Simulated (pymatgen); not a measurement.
# Which structure gives this powder pattern?

Iron, with a density of 7.72 g/cm³, gives this powder pattern with Cu Kα radiation (1.5418 Å). What is its structure?

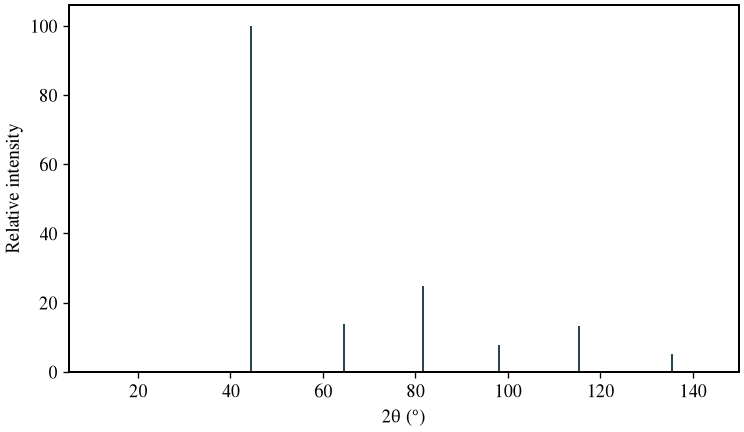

## Solution

1. With Cu Kα radiation (1.5418 Å) the first six lines stand at 2θ = 44.39°, 64.59°, 81.74°, 98.14°, 115.28° and 135.44°. Their sin² θ stand to each other as 2, 4, 6, 8, 10 and 12, sums of three squares. Only even sums occur, so the lattice is body-centred cubic, with a = 2.886 Å.
2. An atom weighs 55.8 g/mol. With the density of 7.72 g/cm³ the cell holds ρa³N_A/M = 2.00 of them, so two. (Halved, the sums would fit a primitive cell of edge a/√2 too, but that one would hold 0.71.)
3. Two atoms a cell is one on each lattice point, so nothing is left to place.

Iron is body-centred cubic, space group Im3̄m, a = 2.886 Å. Each atom has eight neighbours at √3a/2 = 2.50 Å. (The pattern is a simulation.)

The run (pymatgen, X-ray powder pattern, Fe) took 3.3 s on 1 thread of Arm Neoverse N1, shared host.
